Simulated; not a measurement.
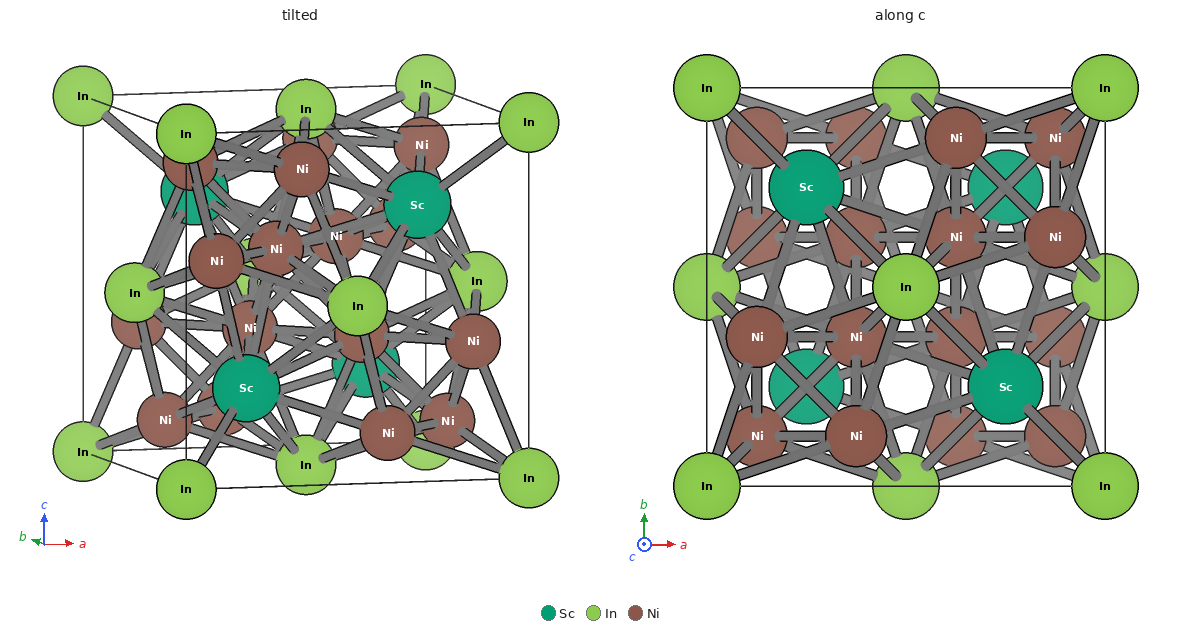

The crystal in a ball-and-stick representation, seen slightly off an axis and along the c axis. The wireframe shows the conventional unit cell. Cell: a = 6.91 Å, b = 6.91 Å, c = 6.91 Å, α = 90.00°, β = 90.00°, γ = 90.00°.

Starting structure: a structure listed in the Materials Project. Earlier steps of the study may have refined or changed the cell and positions. The program was used for an electronic-structure calculation on it.

> Explain the picture.

The solid is ScInNi₄. It is face-centred cubic, space group F-43m (No. 216). Cell content 4 Sc, 4 In, 16 Ni; Z = 4. The neighbours of Sc are twelve Ni and four In (about 2.9 Å to Ni, 3.0 Å to In). Each In atom has twelve Ni and four Sc (about 2.9 Å to Ni, 3.0 Å to Sc) around it. The neighbours of Ni are six Ni, three Sc and three In (about 2.4 Å to Ni, 2.9 Å to Sc, 2.9 Å to In). The bonds build a three-dimensional framework.

Computed with DFT LDA, scalar-relativistic, plane waves, PAW. Settings: E_cut = 420 eV, k-points about 0.16 Å⁻¹ apart, Gaussian smearing of 0.1 eV, no spin polarisation (a spin-restricted run, not always the ground state).

> What is the electronic character?

A metal: bands cross the Fermi level.

> What net charge does each kind of atom have (Bader)?

Sc +1.42 e; In +0.24 e; Ni -0.42 e.

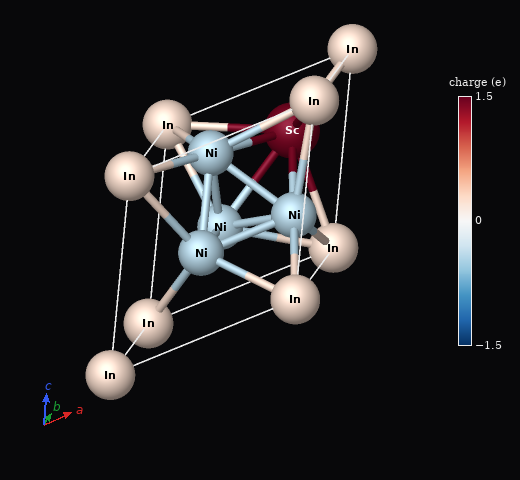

The atoms coloured by those charges. The run's cell of 6 atoms is drawn, so axes and origin can differ from the first picture.

> Does this geometry sit at a stationary point of the energy?

No. The largest force is 0.02 eV/Å. The pressure is -12.3 GPa, so the cell would contract.

Time and hardware: the LDA single point behind this (6 atoms in its input) needed 2.1 min (wall time) on one thread of Arm Neoverse V2, with a peak memory of 0.56 GiB. Command: `dft run input.yaml --threads 1 --pin off --max-ram 2560MiB --backend cpu --events-out ev --progress --plain --runs-dir out`. The host was shared, so the time is rough. The program was a development build.
